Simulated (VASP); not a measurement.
# Which axis? Three views of SmS

SmS in the trigonal space group R3̄m, with a = 3.965 Å and c = 9.774 Å. This is the relaxed structure, by LDA in VASP.

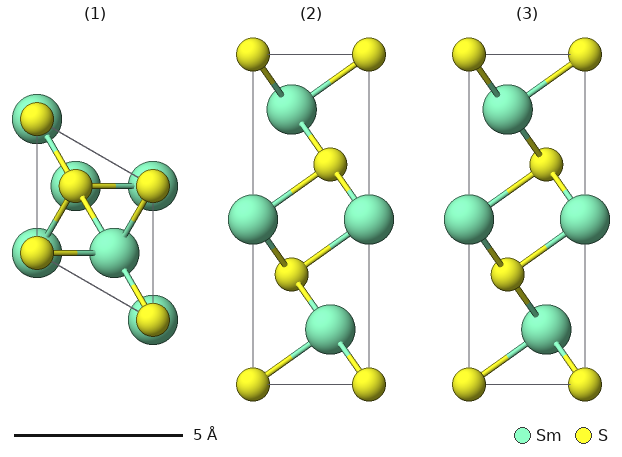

## Exercises

1. Which panel looks down c?

## Answers

1. Panel (1). Down c the outline of a hexagonal cell is a rhombus with angles of 60° and 120°, 3.97 Å on a side. The other two show rectangles of 3.43 by 9.77 Å, since a and b make an angle of 120° and so one of them is seen foreshortened.

Atoms that lie behind one another merge in such a view: the 16 balls drawn show at 10 places down a, 10 places down b and 6 places down c.

Whether SmS takes this structure at room conditions isn't tested here.

Run time: 3.1 min on 4 MPI ranks of Intel Xeon Platinum 8488C (Sapphire Rapids), shared host (VASP, cell relaxation, LDA, spin-polarised, SmS, 4 atoms, k-mesh 6×6×6, cutoff 450 eV).
